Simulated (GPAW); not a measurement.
Consider Bi2O3 (Pm).

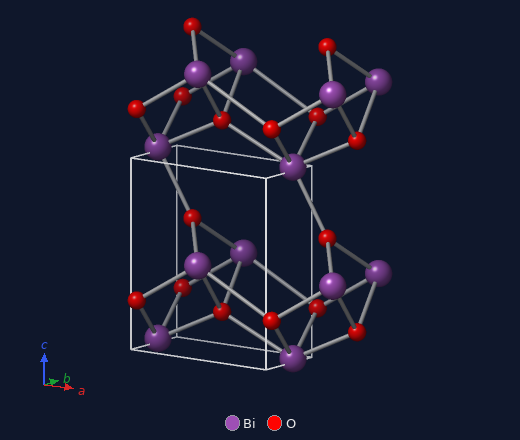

The structure (bismuth purple, oxygen red). 2×1×2 cells are drawn. Some periodic images of atoms are drawn too.

```cif
data_structure
_symmetry_space_group_name_H-M 'P 1'
_symmetry_Int_Tables_number 1
_cell_length_a 4.2183
_cell_length_b 3.6664
_cell_length_c 5.5790
_cell_angle_alpha 90.000
_cell_angle_beta 95.862
_cell_angle_gamma 90.000
_cell_volume 85.83
loop_
_atom_site_label
_atom_site_type_symbol
_atom_site_fract_x
_atom_site_fract_y
_atom_site_fract_z
_atom_site_occupancy
Bi1 Bi 0.49444 0.00000 0.48990 1
Bi2 Bi 0.03013 0.50000 0.02869 1
O3 O 0.04322 0.00000 0.26052 1
O4 O 0.28507 0.50000 0.68248 1
O5 O 0.50515 0.50000 0.21741 1
```

Absorber: atom 3, with 1 Bi at 2.18 Å, 2 Bi at 2.24 Å and 1 Bi at 2.76 Å (distorted tetrahedral, site symmetry m). Method: GPAW, LDA, full core hole (charged cell), 20-atom cell with 7.3 Å between holes, 4×4×4 k points, dipole transitions, Gaussian full width 0.9 eV up to 4 eV, rising linearly to 3.5 eV at 25 eV, without spin-orbit coupling.

Question: Where do the maxima of the O K edge fall?

Main maxima up to 24 eV above the zero (height): 0.5 eV (1.54), 2.6 eV (2.68), 9.1 eV (1.08), 11.9 eV (1.14) and 22.7 eV (1.07). A K edge sees empty p states on the absorber. The total-energy difference plus the lowest empty eigenvalue puts the zero at 534.13 eV. One term is added: -8.83 eV, since the hole is spin-paired here and a spin-polarised one costs that much less in the free atom (computed apart). The photon energy is then 525.30 eV. The functional and the charged cell's background leave an error in such absolute values: in the free atom LDA prices this hole 4.1 eV below PBE (computed apart), and PBE is itself good to a few eV.

The O K spectrum (energy from the lowest empty level; intensity scaled to a mean of 1 over the first 20 eV; polarised curves are means over the symmetry-equivalent atoms):

```
E (eV)  isotropic  ε ∥ x  ε ∥ y  ε ∥ z
  -2.0       0.00   0.00   0.00   0.00
  -0.5       0.17   0.08   0.09   0.35
   1.0       1.16   1.03   0.94   1.51
   2.5       2.65   2.28   3.05   2.63
   4.0       1.27   1.34   1.24   1.24
   5.5       0.48   0.29   1.00   0.15
   7.0       0.37   0.44   0.30   0.36
   8.5       0.93   0.84   1.03   0.92
  10.0       0.96   1.21   0.54   1.14
  11.5       1.12   1.56   0.80   0.99
  13.0       1.06   1.33   0.95   0.90
  14.5       0.92   0.94   0.93   0.89
  16.0       0.79   0.73   0.93   0.70
  17.5       0.63   0.57   0.80   0.52
  19.0       0.68   0.62   0.79   0.63
  20.5       0.87   0.75   0.94   0.92
  22.0       1.05   0.94   0.95   1.25
  23.5       1.04   0.99   0.80   1.33
  25.0       0.92   0.85   0.74   1.16
  26.5       0.89   0.76   0.89   1.01
  28.0       0.91   0.75   1.09   0.90
  29.5       0.94   0.79   1.19   0.85
  31.0       0.96   0.86   1.19   0.82
```

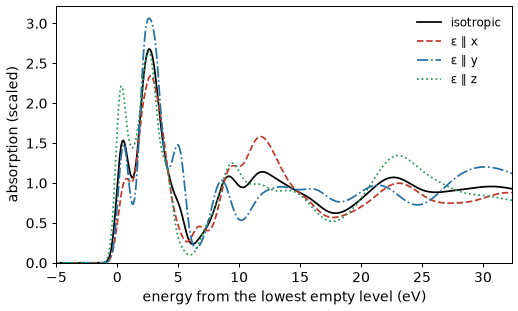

The O K edge.

The crystal has 3 inequivalent O sites and not all are shown here, while a measurement adds them all. The mesh is coarse (0.28 Å⁻¹ between points), so small maxima may be mesh ripples. The structure is a computed Materials Project entry and may be a hypothetical form.

What the underlying runs cost (GPAW, LDA, Bi2O3, cutoff 500 eV), all on 4 MPI ranks of Arm Neoverse V2, shared host:

| run | atoms | k-mesh | spectrum's k-mesh | empty bands | core hole | wall time |
| --- | --- | --- | --- | --- | --- | --- |
| SCF | 5 | 6×7×5 | – | – | – | 20 s |
| core-level spectrum | 20 | 3×3×3 | 4×4×4 | 206 | FCH | 13 min |

[Banner, clock and machine lines of the logs are left out without a mark of their own.]

[Logs are printed without paths, hosts, clocks, repeated set-up lines and the standing remarks that a program may print on its own settings, such as how far it seeks lower states.]

[Hosts, paths, dates, database ids (printed as entryN), source tags and the programs' standing remarks are cut or masked in the printed files.]

[Lists of maxima count a maximum above −3 eV only where it reaches 4 % of the highest in the window and stands out from its surroundings by 2 % of it (1.5 % where it reaches 55 %); shoulders and weaker maxima are passed over, and of the rest the first, up to two pre-edge ones and the few strongest are named.]
